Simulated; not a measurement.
# Fermi surface of one free-standing Ta2CS2 layer cut from the bulk crystal (space group of the slab cell P-3m1)

Input

```yaml
crystal:
  lattice:
    - [3.28784282, 0.0, 0.0]
    - [-1.64392141, 2.84735541, 0.0]
    - [0.0, 0.0, 18.57181981]
  atoms:
    - { symbol: Ta, position: [0.66666667, 0.33333333, 0.43627183] }
    - { symbol: Ta, position: [0.33333333, 0.66666667, 0.56372817] }
    - { symbol: C, position: [0.0, 0.0, 0.5] }
    - { symbol: S, position: [0.66666667, 0.33333333, 0.65000737] }
    - { symbol: S, position: [0.33333333, 0.66666667, 0.34999263] }
basis:
  ecutwfc: 420
kpoints:
  mp_grid: { grid: [24, 24, 1] }
hamiltonian:
  xc: pbe
scf:
  occupations: { method: gaussian, width: 0.05 }
output:
  forces: true
  eigenvalues: true
  eigenstates:
    nscf_kmesh: { grid: [54, 54, 1] }
    top_band: c6
    de_dk: true
    localisation: true
checkpoint:
  write: ck
  compress: false
  write_wavefunctions: false
  write_every: 100000
```

Launched as:

```sh
dft run input.yaml --threads 2 --pin off --max-ram 5120MiB --backend cpu --events-out ev --progress --plain --runs-dir out
```

Theory: DFT PBE, scalar-relativistic, plane waves, PAW; levels and slopes on a dense k mesh at the converged density. No spin polarisation. k mesh for the levels: 54×54×1. Cell and positions as given, without relaxation (largest force 0.3 eV/Å). The cell comes from a database of computed structures, not from a measurement.

Part 1: The sheets

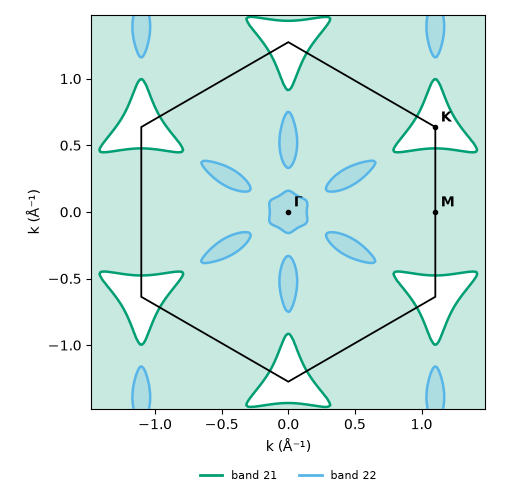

Computed Fermi surface of this layer. Contours mark where each band crosses the level; filled states are shaded.

What does each sheet look like, and where are the electron and hole pockets?

Answer. Two bands cross the Fermi level. One further band (23) only grazes it, by no more than 10 meV, and is left out of the picture of the sheets.

Band 21: two hole closed contours centred at K (each 3.8 % of the zone).
Band 22: one electron pocket centred at Γ (1.6 % of the zone) and six electron pockets on the K–Γ line (each 1.0 % of the zone).

Part 2: Shifting the Fermi level

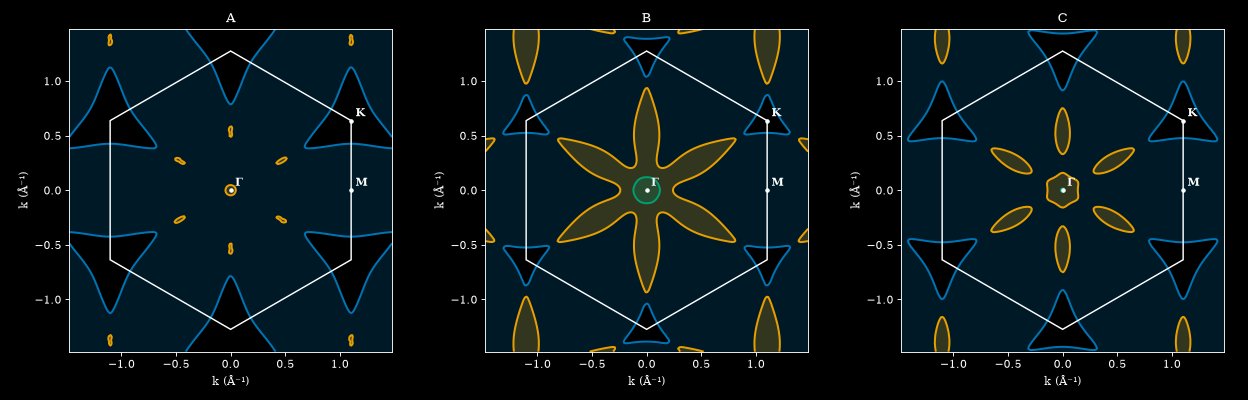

Constant-energy contours of this layer at the Fermi level, 0.25 eV below it and 0.25 eV above it, in shuffled order (rigid bands, one colour a band; states under the level are shaded).

Order the panels by energy.

Answer. A lies 0.25 eV below, C is the Fermi surface and B lies 0.25 eV above: electron regions grow and hole regions shrink with energy.

Part 3: Cuts and bands

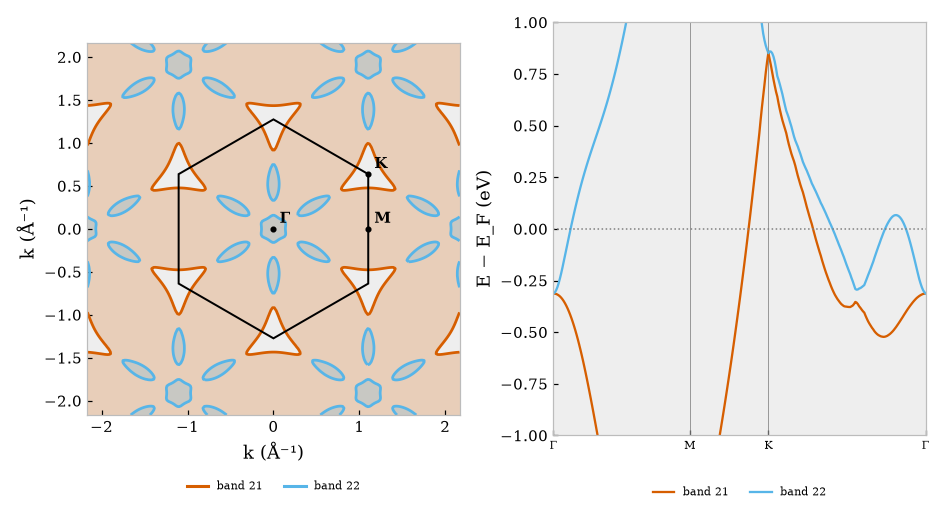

This layer: cut through the Fermi surface in the plane of the sheet, filled states shaded, and the bands that cross the Fermi level.

For each band, read its level at the labelled points (eV from the Fermi level).

Answer.
| band | Γ | K | M |
| --- | --- | --- | --- |
| band 21 | −0.31 | +0.85 | below |
| band 22 | −0.31 | +0.85 | above |

Negative values are filled states; "above" and "below" lie outside the plotted window.

Spin-orbit coupling is left out; with Ta it can split, shift or remove sheets. A band edge lies within 0.03 eV of the Fermi level, so pockets and density of states there aren't settled. Necks and pockets thinner than about two mesh steps aren't resolved, so separate pockets may in truth be joined.

Time for the whole run: 32 s on 2 threads of Arm Neoverse V2 (shared host), peak memory 0.85 GiB.
